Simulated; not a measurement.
Run report: Li$_{2}$Nb$_{2}$O$_{7}$ (charge −2), geometry relaxation (part 1 of 2)

System: Li$_{2}$Nb$_{2}$O$_{7}$ (defect cell, 11 atoms in the cell, total charge −2).
Method: DFT PBE, scalar-relativistic, plane waves, PAW, PAW set soft_1, no spin polarisation.

The structure derives from an entry of the Crystallography Open Database.

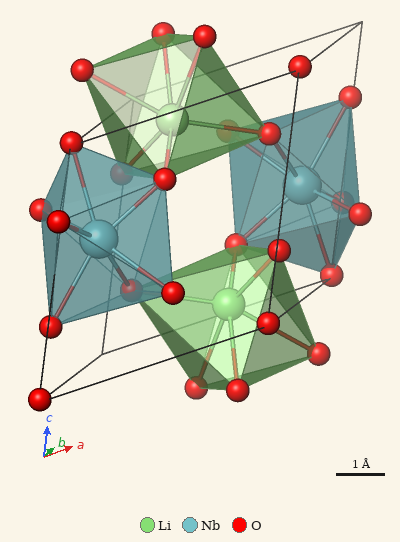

Fig. 1: The structure as given in the input (polyhedral view of the reduced cell, seen slightly off an axis; polyhedra are completed across the faces of the cell).

Input:
```yaml
crystal:
  lattice:
    - [2.6226451508, 1.5141848838, 4.8178547354]
    - [-2.6226451508, 1.5141848838, 4.8178547354]
    - [0.0, -3.0283697676, 4.8178547354]
  atoms:
    - { symbol: Li, position: [0.3570271759, 0.3570271759, 0.3570271759] }
    - { symbol: Li, position: [0.6429728241, 0.6429728241, 0.6429728241] }
    - { symbol: Nb, position: [0.1441762408, 0.1441762408, 0.1441762408] }
    - { symbol: Nb, position: [0.8558237592, 0.8558237592, 0.8558237592] }
    - { symbol: O, position: [0.5625415215, 0.9559794344, 0.2132539458] }
    - { symbol: O, position: [0.2132539458, 0.5625415215, 0.9559794344] }
    - { symbol: O, position: [0.9559794344, 0.2132539458, 0.5625415215] }
    - { symbol: O, position: [0.4374584785, 0.0440205656, 0.7867460542] }
    - { symbol: O, position: [0.7867460542, 0.4374584785, 0.0440205656] }
    - { symbol: O, position: [0.0440205656, 0.7867460542, 0.4374584785] }
    - { symbol: O, position: [-0.0380173862, 1.0380414357, 0.0067700694] }
total_charge: -2
basis:
  ecutwfc: 420
kpoints:
  mp_grid: { grid: [6, 6, 6] }
hamiltonian:
  xc: pbe
  pseudopotentials: { kind: paw, paw: { folder: soft_1 } }
scf:
  occupations: { method: gaussian, width: 0.05 }
output:
  forces: true
  stress: true
  eigenvalues: true
  write_density: true
  write_potential: true
  elf: true
  volumetric_format: npy
relax:
  adjacent_minimum: "off"
  f_tol: 0.03
  max_steps: 40
```

Command:
```bash
dft run input.yaml --threads 4 --pin off --max-ram 8192MiB --backend cpu --events-out ev --progress --plain --runs-dir out
```

The program's output:
```
Warning: output.stress: scf.convergence.dr2_threshold = 1e-7 eV (the SCF's general default) is looser than the 1.1e-9 eV advised for a printed stress (1e-10 eV for each atom of the cell: 11). What an SCF threshold leaves in a stress goes as its square root, and in the free energy as the threshold itself, and one threshold admits the most on a small cell: of the crystals measured, under no hybrid functional and no lock of the moments, on runs that ended without the residual-converged pass, on stresses that held no estimate of that error, the worst erred by over 100 MPa in a component at 1e-7 eV an atom and by under 5 at 1e-10. Every solve of this run answers to scf.convergence.dr2_threshold, and the tensor of one is reported: a single SCF on the reported geometry and on this run's grids (its basis.xc_grid and basis.ecutrho_ratio typed), with scf.convergence.dr2_threshold at 1.1e-9 eV or tighter, prints it and tightens no other solve. Else set scf.convergence.dr2_threshold to 1.1e-9 eV or tighter. The threshold is an SCF's pass mark: one that does not reach it within its budget of iterations ends unconverged, or closes short of it on a stop that the run arms, and scf.convergence.dr2_threshold's page says what that costs each kind of run
Engine: dft, x86_64-unknown-linux-gnu
Pseudopotentials: kind: paw
Pseudopotential: Li, paw, valence charge 3, recommended cutoff 420 eV (normal), [file]
Pseudopotential: Nb, paw, valence charge 13, recommended cutoff 420 eV (normal), [file]
Pseudopotential: O, paw, valence charge 6, recommended cutoff 420 eV (normal), [file]
Functional definition: PBE
  parameter kappa = 0.804
  parameter beta = 0.06672455060314922
  exchange = pbe_x(kappa = kappa, mu = beta*pi^2/3)
  correlation = pbe_c(beta = beta)
Crystal: 11 atoms, lattice volume = 114.795 Å³
Basis set: ecut = 420 eV, 2237 PW (Γ), exchange–correlation on 80×80×80 points (8 copies of the dense FFT grid, shifted against one another)
Bands: 49, of which v1, the nominal top of the filled ones, is band 38 counted from 1 (37 counted from 0)
Symmetry: 1 space group operations
Space group: P1 (ITA 1), of the structure as read, at distance tolerance 4.9e-5 Å
k-points: 112 of 216 (time reversal used)
Non-local potential: Li, projectors of the file, l = 0: 3, l = 1: 2, l = 2: 1
Non-local potential: Nb, projectors of the file, l = 0: 3, l = 1: 2, l = 2: 2, l = 3: 1
Non-local potential: O, projectors of the file, l = 0: 2, l = 1: 2, l = 2: 1
PAW form: soft (Blöchl's): semilocal exchange-correlation on the pseudo side does not see the compensation charge
PAW one-centre angular grid: Li, 110 points (default); XC on 96 Gauss nodes
PAW one-centre angular grid: Nb, 590 points (default); XC on 64 Gauss nodes
PAW one-centre angular grid: O, 110 points (default); XC on 64 Gauss nodes
Initial density: superposition of atomic densities (chi_scale 0.1, normalization cell, long waves kept (reshape's long-wave potential 0.06 eV rms))
Initial wavefunctions: pseudopotential atomic-orbital guess
Functional: x = pbe(κ = 0.804, μ = 0.2195149727645171), c = pbe(β = 0.06672455060314922)
SCF iter   1: F=—  HF=-13471.925933 eV  |F-HF|=—  |Δ(HF+E_count)|=         —  Δρ=7.37e-2  dr2=8.39e0  ethr=3.10e-3  ⟨swp⟩=6.0  Hψ=22258  notcnv=0  defer=1
preconditioner: auto → Resta (q_TF=auto, 2.547 Å⁻¹)  ε∞=5.2  [insulator: Δε(μ)=1.769 eV  Ē_g=12.592 eV  σ=0.050 eV  W_gap=1.00  n_scr=26 (ndim 8)  ℏωp=25.9 eV  f_vac=0.000  D(μ)=0.00/eV (n_scr^D=0)  ε∞_Penn≈5.2]
SCF iter   2: F=—  HF=-13471.117922 eV  |F-HF|=—  |Δ(HF+E_count)|=   8.08e-1  Δρ=4.18e-2  dr2=2.56e0  ethr=3.10e-3  ⟨swp⟩=2.0  Hψ=6954  notcnv=0  defer=662
SCF iter   3: F=—  HF=-13470.808938 eV  |F-HF|=—  |Δ(HF+E_count)|=   3.09e-1  Δρ=6.70e-3  dr2=6.07e-2  ethr=3.10e-3  ⟨swp⟩=2.0  Hψ=7722  notcnv=0  defer=662
SCF iter   4: F=—  HF=-13470.809265 eV  |F-HF|=—  |Δ(HF+E_count)|=   3.27e-4  Δρ=2.14e-3  dr2=4.05e-3  ethr=7.98e-5  ⟨swp⟩=2.1  Hψ=7412  notcnv=0  defer=662
SCF iter   5: F=—  HF=-13470.809916 eV  |F-HF|=—  |Δ(HF+E_count)|=   6.51e-4  Δρ=5.22e-4  dr2=2.83e-4  ethr=5.33e-6  ⟨swp⟩=2.1  Hψ=8660  notcnv=0  defer=662
SCF iter   6: F=—  HF=-13470.810089 eV  |F-HF|=—  |Δ(HF+E_count)|=   1.73e-4  Δρ=1.18e-4  dr2=1.87e-5  ethr=3.72e-7  ⟨swp⟩=2.0  Hψ=7149  notcnv=0  defer=662
SCF iter   7: F=-13470.810104 eV  HF=-13470.810105 eV  |F-HF|=5.22e-7  |Δ(HF+E_count)|=   1.56e-5  Δρ=3.95e-5  dr2=2.30e-6  ethr=2.45e-8  ⟨swp⟩=16.1  Hψ=49796  notcnv=0
SCF 1 converged in 7 iterations: F = -13470.810104 eV  dr2 = 2.30e-6
  Residual-converged pass: ⟨swp⟩=1.0  Hψ=5936  notcnv=0  max |occ|·‖R‖ = 7.0e-9 eV (tolerance 1.0e-8 eV)  dr2=2.30e-6  dr2_onsite=5.98e-8  max |Δocc| = 1.9e-27
  greatest PAW one-centre occupation: 1.000 electrons in one spin orbital (limit 2), on the Li atom at site 1 (counted from 0), in its partial waves of l = 0
relax step   1: F+E_penalty+E_count = -13470.81010430 eV  Δ(F+E_penalty+E_count) = +0.000e0 eV  max|allowed force component| = 5.326e0 eV/Å  Δτ_max = 0.0000 Å  (7 SCF iters, dr2 threshold 2.25e-5 eV, accepted)
Initial density: handed on by an earlier stage of this run
Initial wavefunctions: those handed on with the density
iter 1 solved again at ethr=6.17e-4 eV; its pass at ethr=3.10e-3 eV (dr2=4.69e-1 eV) is discarded
SCF iter   1: F=—  HF=-13475.020884 eV  |F-HF|=—  |Δ(HF+E_count)|=         —  Δρ=2.72e-2  dr2=4.69e-1  ethr=6.17e-4  ⟨swp⟩=1.0  Hψ=21395  notcnv=0  defer=701
preconditioner: auto → Resta (q_TF=auto, 2.547 Å⁻¹)  ε∞=5.7  [insulator: Δε(μ)=2.244 eV  Ē_g=11.999 eV  σ=0.050 eV  W_gap=1.00  n_scr=26 (ndim 8)  ℏωp=25.9 eV  f_vac=0.010  D(μ)=0.00/eV (n_scr^D=0)  ε∞_Penn≈5.7]
SCF iter   2: F=—  HF=-13474.974889 eV  |F-HF|=—  |Δ(HF+E_count)|=   4.60e-2  Δρ=1.40e-2  dr2=1.35e-1  ethr=6.17e-4  ⟨swp⟩=2.0  Hψ=5316  notcnv=0  defer=701
SCF iter   3: F=—  HF=-13474.958137 eV  |F-HF|=—  |Δ(HF+E_count)|=   1.68e-2  Δρ=1.65e-3  dr2=4.17e-3  ethr=1.78e-4  ⟨swp⟩=2.1  Hψ=7521  notcnv=0  defer=702
SCF iter   4: F=—  HF=-13474.957572 eV  |F-HF|=—  |Δ(HF+E_count)|=   5.64e-4  Δρ=3.49e-4  dr2=1.60e-4  ethr=5.49e-6  ⟨swp⟩=2.4  Hψ=8704  notcnv=0  defer=702
SCF iter   5: F=—  HF=-13474.957581 eV  |F-HF|=—  |Δ(HF+E_count)|=   8.80e-6  Δρ=1.04e-4  dr2=1.34e-5  ethr=2.11e-7  ⟨swp⟩=2.0  Hψ=7094  notcnv=0  defer=702
SCF iter   6: F=-13474.957584 eV  HF=-13474.957584 eV  |F-HF|=1.41e-7  |Δ(HF+E_count)|=   2.56e-6  Δρ=2.68e-5  dr2=1.10e-6  ethr=1.76e-8  ⟨swp⟩=15.1  Hψ=42540  notcnv=0
SCF 2 converged in 6 iterations: F = -13474.957584 eV  dr2 = 1.10e-6
  greatest PAW one-centre occupation: 1.000 electrons in one spin orbital (limit 2), on the Li atom at site 0 (counted from 0), in its partial waves of l = 0
relax step   2: F+E_penalty+E_count = -13474.95758360 eV  Δ(F+E_penalty+E_count) = -4.147e0 eV  max|allowed force component| = 2.410e0 eV/Å  Δτ_max = 0.1949 Å  (6 SCF iters, dr2 threshold 1.00e-4 eV, accepted)
iter 1 solved again at ethr=3.06e-4 eV; its pass at ethr=3.10e-3 eV (dr2=2.33e-1 eV) is discarded
SCF iter   1: F=—  HF=-13475.611312 eV  |F-HF|=—  |Δ(HF+E_count)|=         —  Δρ=2.17e-2  dr2=2.32e-1  ethr=3.06e-4  ⟨swp⟩=1.0  Hψ=21786  notcnv=0  defer=509
preconditioner: auto → Resta (q_TF=auto, 2.547 Å⁻¹)  ε∞=5.8  [insulator: Δε(μ)=2.749 eV  Ē_g=11.871 eV  σ=0.050 eV  W_gap=1.00  n_scr=26 (ndim 8)  ℏωp=25.9 eV  f_vac=0.005  D(μ)=0.00/eV (n_scr^D=0)  ε∞_Penn≈5.8]
SCF iter   2: F=—  HF=-13475.594796 eV  |F-HF|=—  |Δ(HF+E_count)|=   1.65e-2  Δρ=1.16e-2  dr2=8.30e-2  ethr=3.05e-4  ⟨swp⟩=2.0  Hψ=5560  notcnv=0  defer=509
SCF iter   3: F=—  HF=-13475.586483 eV  |F-HF|=—  |Δ(HF+E_count)|=   8.31e-3  Δρ=1.14e-3  dr2=2.46e-3  ethr=1.09e-4  ⟨swp⟩=2.6  Hψ=8711  notcnv=0  defer=509
SCF iter   4: F=—  HF=-13475.586230 eV  |F-HF|=—  |Δ(HF+E_count)|=   2.53e-4  Δρ=3.44e-4  dr2=1.70e-4  ethr=3.24e-6  ⟨swp⟩=2.8  Hψ=9230  notcnv=0  defer=509
iter 5 did not close the SCF: its close was put off for the readings that it lacked (scf_convergence_deferred on its scf_iter line)
SCF iter   5: F=-13475.586254 eV  HF=-13475.586252 eV  |F-HF|=2.00e-6  |Δ(HF+E_count)|=   2.20e-5  Δρ=8.91e-5  dr2=9.74e-6  ethr=2.24e-7  ⟨swp⟩=2.1  Hψ=7422  notcnv=0  defer=509
SCF iter   6: F=-13475.586255 eV  HF=-13475.586255 eV  |F-HF|=7.22e-8  |Δ(HF+E_count)|=   3.09e-6  Δρ=2.10e-5  dr2=4.55e-7  ethr=1.28e-8  ⟨swp⟩=13.5  Hψ=42764  notcnv=0
SCF 3 converged in 6 iterations: F = -13475.586255 eV  dr2 = 4.55e-7
relax step   3: F+E_penalty+E_count = -13475.58625540 eV  Δ(F+E_penalty+E_count) = -6.287e-1 eV  max|allowed force component| = 2.362e0 eV/Å  Δτ_max = 0.1804 Å  (6 SCF iters, dr2 threshold 1.00e-4 eV, accepted)
SCF iter   1: F=—  HF=-13475.754364 eV  |F-HF|=—  |Δ(HF+E_count)|=         —  Δρ=7.39e-3  dr2=3.28e-2  ethr=4.54e-4  ⟨swp⟩=4.0  Hψ=12492  notcnv=0  defer=693
preconditioner: auto → Resta (q_TF=auto, 2.547 Å⁻¹)  ε∞=5.8  [insulator: Δε(μ)=2.617 eV  Ē_g=11.822 eV  σ=0.050 eV  W_gap=1.00  n_scr=26 (ndim 8)  ℏωp=25.9 eV  f_vac=0.004  D(μ)=0.00/eV (n_scr^D=0)  ε∞_Penn≈5.8]
SCF iter   2: F=—  HF=-13475.755986 eV  |F-HF|=—  |Δ(HF+E_count)|=   1.62e-3  Δρ=4.01e-3  dr2=1.15e-2  ethr=4.31e-5  ⟨swp⟩=1.0  Hψ=6384  notcnv=0  defer=693
SCF iter   3: F=—  HF=-13475.756219 eV  |F-HF|=—  |Δ(HF+E_count)|=   2.34e-4  Δρ=4.57e-4  dr2=3.63e-4  ethr=1.51e-5  ⟨swp⟩=2.1  Hψ=7261  notcnv=0  defer=693
SCF iter   4: F=—  HF=-13475.756230 eV  |F-HF|=—  |Δ(HF+E_count)|=   1.07e-5  Δρ=1.49e-4  dr2=2.98e-5  ethr=4.77e-7  ⟨swp⟩=3.0  Hψ=9588  notcnv=0  defer=693
iter 5 did not close the SCF: its close was put off for the readings that it lacked (scf_convergence_deferred on its scf_iter line)
SCF iter   5: F=-13475.756245 eV  HF=-13475.756244 eV  |F-HF|=5.26e-7  |Δ(HF+E_count)|=   1.40e-5  Δρ=3.23e-5  dr2=1.19e-6  ethr=3.92e-8  ⟨swp⟩=2.0  Hψ=8827  notcnv=0  defer=693
SCF iter   6: F=-13475.756245 eV  HF=-13475.756245 eV  |F-HF|=6.10e-9  |Δ(HF+E_count)|=   7.56e-7  Δρ=9.43e-6  dr2=1.06e-7  ethr=1.57e-9  ⟨swp⟩=13.0  Hψ=40018  notcnv=0
SCF 4 converged in 6 iterations: F = -13475.756245 eV  dr2 = 1.06e-7
relax step   4: F+E_penalty+E_count = -13475.75624479 eV  Δ(F+E_penalty+E_count) = -1.700e-1 eV  max|allowed force component| = 5.111e-1 eV/Å  Δτ_max = 0.0944 Å  (6 SCF iters, dr2 threshold 1.00e-4 eV, accepted)
SCF iter   1: F=—  HF=-13475.800000 eV  |F-HF|=—  |Δ(HF+E_count)|=         —  Δρ=3.53e-3  dr2=5.62e-3  ethr=1.60e-4  ⟨swp⟩=4.0  Hψ=12239  notcnv=0  defer=723
preconditioner: auto → Resta (q_TF=auto, 2.547 Å⁻¹)  ε∞=5.8  [insulator: Δε(μ)=2.577 eV  Ē_g=11.790 eV  σ=0.050 eV  W_gap=1.00  n_scr=26 (ndim 8)  ℏωp=25.9 eV  f_vac=0.005  D(μ)=0.00/eV (n_scr^D=0)  ε∞_Penn≈5.8]
SCF iter   2: F=—  HF=-13475.800766 eV  |F-HF|=—  |Δ(HF+E_count)|=   7.65e-4  Δρ=1.84e-3  dr2=1.70e-3  ethr=7.39e-6  ⟨swp⟩=1.0  Hψ=6384  notcnv=0  defer=723
SCF iter   3: F=—  HF=-13475.801167 eV  |F-HF|=—  |Δ(HF+E_count)|=   4.01e-4  Δρ=1.96e-4  dr2=5.94e-5  ethr=2.23e-6  ⟨swp⟩=2.0  Hψ=6980  notcnv=0  defer=723
iter 4 did not close the SCF: its close was put off for the readings that it lacked (scf_convergence_deferred on its scf_iter line)
SCF iter   4: F=-13475.801170 eV  HF=-13475.801170 eV  |F-HF|=5.20e-7  |Δ(HF+E_count)|=   3.00e-6  Δρ=5.96e-5  dr2=4.64e-6  ethr=7.82e-8  ⟨swp⟩=2.1  Hψ=7082  notcnv=0  defer=723
iter 5 did not close the SCF: its close was put off for the readings that it lacked (scf_convergence_deferred on its scf_iter line)
SCF iter   5: F=-13475.801171 eV  HF=-13475.801171 eV  |F-HF|=1.44e-7  |Δ(HF+E_count)|=   1.31e-6  Δρ=1.87e-5  dr2=4.57e-7  ethr=6.11e-9  ⟨swp⟩=2.0  Hψ=8510  notcnv=0  defer=723
SCF iter   6: F=-13475.801171 eV  HF=-13475.801171 eV  |F-HF|=1.20e-8  |Δ(HF+E_count)|=   2.21e-7  Δρ=4.06e-6  dr2=2.54e-8  ethr=6.01e-10  ⟨swp⟩=12.6  Hψ=39579  notcnv=0
SCF 5 converged in 6 iterations: F = -13475.801171 eV  dr2 = 2.54e-8
relax step   5: F+E_penalty+E_count = -13475.80117124 eV  Δ(F+E_penalty+E_count) = -4.493e-2 eV  max|allowed force component| = 9.840e-2 eV/Å  Δτ_max = 0.0434 Å  (6 SCF iters, dr2 threshold 1.63e-5 eV, accepted)
SCF iter   1: F=—  HF=-13475.805177 eV  |F-HF|=—  |Δ(HF+E_count)|=         —  Δρ=3.30e-3  dr2=1.01e-2  ethr=1.06e-4  ⟨swp⟩=3.6  Hψ=11571  notcnv=0  defer=724
preconditioner: auto → Resta (q_TF=auto, 2.547 Å⁻¹)  ε∞=5.8  [insulator: Δε(μ)=2.593 eV  Ē_g=11.796 eV  σ=0.050 eV  W_gap=1.00  n_scr=26 (ndim 8)  ℏωp=25.9 eV  f_vac=0.006  D(μ)=0.00/eV (n_scr^D=0)  ε∞_Penn≈5.8]
SCF iter   2: F=—  HF=-13475.807592 eV  |F-HF|=—  |Δ(HF+E_count)|=   2.41e-3  Δρ=1.82e-3  dr2=3.85e-3  ethr=1.33e-5  ⟨swp⟩=1.0  Hψ=6384  notcnv=0  defer=724
SCF iter   3: F=—  HF=-13475.808126 eV  |F-HF|=—  |Δ(HF+E_count)|=   5.34e-4  Δρ=2.45e-4  dr2=1.03e-4  ethr=5.07e-6  ⟨swp⟩=2.0  Hψ=8796  notcnv=0  defer=724
SCF iter   4: F=—  HF=-13475.808141 eV  |F-HF|=—  |Δ(HF+E_count)|=   1.54e-5  Δρ=9.14e-5  dr2=8.45e-6  ethr=1.35e-7  ⟨swp⟩=2.0  Hψ=8613  notcnv=0  defer=724
SCF iter   5: F=—  HF=-13475.808207 eV  |F-HF|=—  |Δ(HF+E_count)|=   6.53e-5  Δρ=1.81e-5  dr2=3.77e-7  ethr=1.11e-8  ⟨swp⟩=2.0  Hψ=8760  notcnv=0  defer=724
SCF iter   6: F=-13475.808207 eV  HF=-13475.808207 eV  |F-HF|=4.93e-8  |Δ(HF+E_count)|=   5.40e-7  Δρ=5.27e-6  dr2=3.91e-8  ethr=1.32e-10  ⟨swp⟩=14.6  Hψ=38582  notcnv=0
SCF 6 converged in 6 iterations: F = -13475.808207 eV  dr2 = 3.91e-8
relax step   6: F+E_penalty+E_count = -13475.80820728 eV  Δ(F+E_penalty+E_count) = -7.036e-3 eV  max|allowed force component| = 1.554e-2 eV/Å  Δτ_max = 0.0841 Å  (6 SCF iters, accepted)
SCF iter   1: F=—  HF=-13475.808293 eV  |F-HF|=—  |Δ(HF+E_count)|=         —  Δρ=1.56e-3  dr2=2.49e-3  ethr=3.20e-5  ⟨swp⟩=2.0  Hψ=10857  notcnv=0  defer=727
preconditioner: auto → Resta (q_TF=auto, 2.547 Å⁻¹)  ε∞=5.8  [insulator: Δε(μ)=2.601 eV  Ē_g=11.801 eV  σ=0.050 eV  W_gap=1.00  n_scr=26 (ndim 8)  ℏωp=25.9 eV  f_vac=0.007  D(μ)=0.00/eV (n_scr^D=0)  ε∞_Penn≈5.8]
SCF iter   2: F=—  HF=-13475.808837 eV  |F-HF|=—  |Δ(HF+E_count)|=   5.44e-4  Δρ=8.78e-4  dr2=9.81e-4  ethr=3.27e-6  ⟨swp⟩=1.0  Hψ=6384  notcnv=0  defer=727
SCF iter   3: F=—  HF=-13475.808930 eV  |F-HF|=—  |Δ(HF+E_count)|=   9.26e-5  Δρ=1.25e-4  dr2=1.97e-5  ethr=1.29e-6  ⟨swp⟩=2.0  Hψ=8793  notcnv=0  defer=727
SCF iter   4: F=—  HF=-13475.808996 eV  |F-HF|=—  |Δ(HF+E_count)|=   6.68e-5  Δρ=3.90e-5  dr2=1.53e-6  ethr=2.59e-8  ⟨swp⟩=2.0  Hψ=8544  notcnv=0  defer=727
iter 5 did not close the SCF: its close was put off for the readings that it lacked (scf_convergence_deferred on its scf_iter line)
SCF iter   5: F=-13475.808998 eV  HF=-13475.808998 eV  |F-HF|=1.00e-7  |Δ(HF+E_count)|=   1.74e-6  Δρ=8.09e-6  dr2=7.68e-8  ethr=2.01e-9  ⟨swp⟩=2.0  Hψ=8785  notcnv=0  defer=727
SCF iter   6: F=-13475.808998 eV  HF=-13475.808998 eV  |F-HF|=9.97e-9  |Δ(HF+E_count)|=   1.09e-7  Δρ=2.41e-6  dr2=8.80e-9  ethr=1.01e-10  ⟨swp⟩=12.0  Hψ=36352  notcnv=0
SCF 7 converged in 6 iterations: F = -13475.808998 eV  dr2 = 8.80e-9
relax step   7: F+E_penalty+E_count = -13475.80899835 eV  Δ(F+E_penalty+E_count) = -7.911e-4 eV  max|allowed force component| = 2.795e-2 eV/Å  Δτ_max = 0.0420 Å  (6 SCF iters, accepted)
```

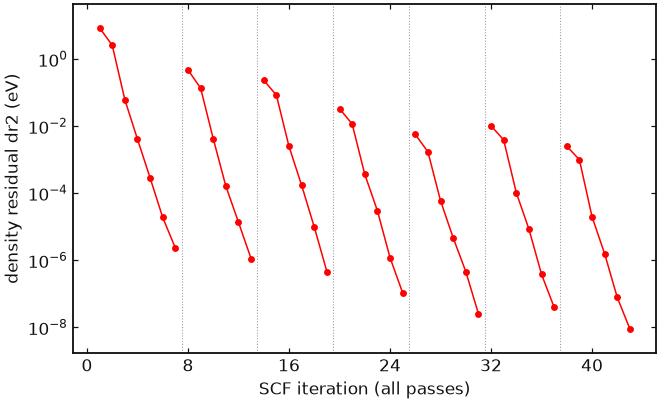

Fig. 2: Convergence of the self-consistent field: density residual dr2 against the SCF iteration. The dotted lines part the SCF passes of the relaxation: geometry steps, rejected trials and re-solves on a re-selected basis. The 7 passes take 6 to 7 iterations each, 43 in all.

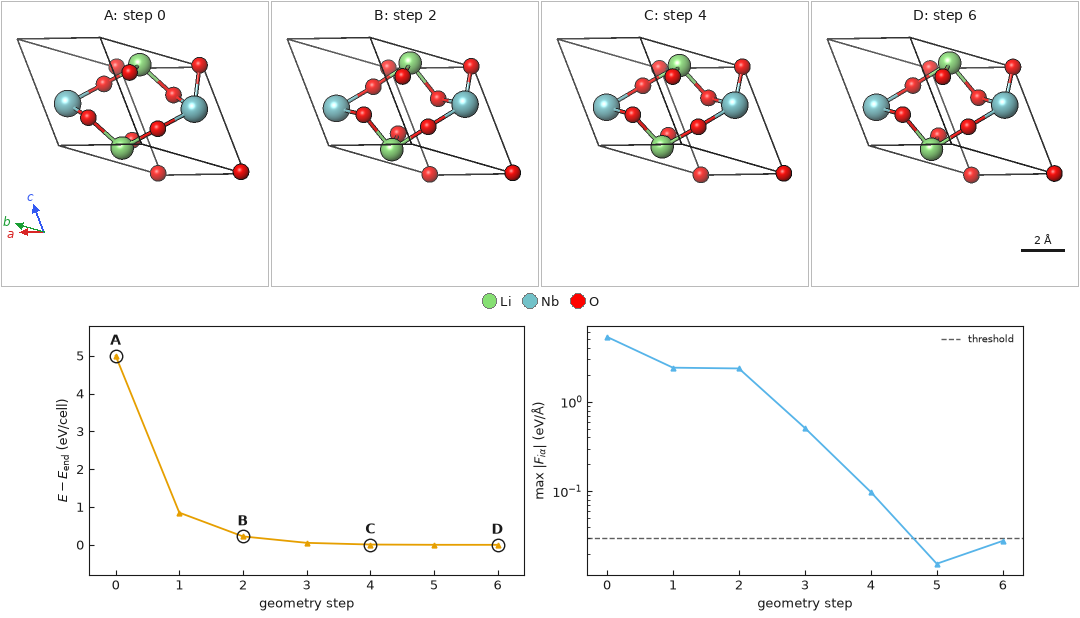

Fig. 3: Frames of the relaxation (ball-and-stick view of the reduced cell, seen at an oblique angle) above the curves, on which the letters mark them (the first geometry is step 0 here and step 1 in the log).

Timing: a run of the PBE relaxation behind this (11 atoms in its input) took 54 s (wall time) on 4 threads of Intel Xeon 6975P-C (Granite Rapids), with a peak memory of 0.84 GiB. The host was shared, and the program was a development build.
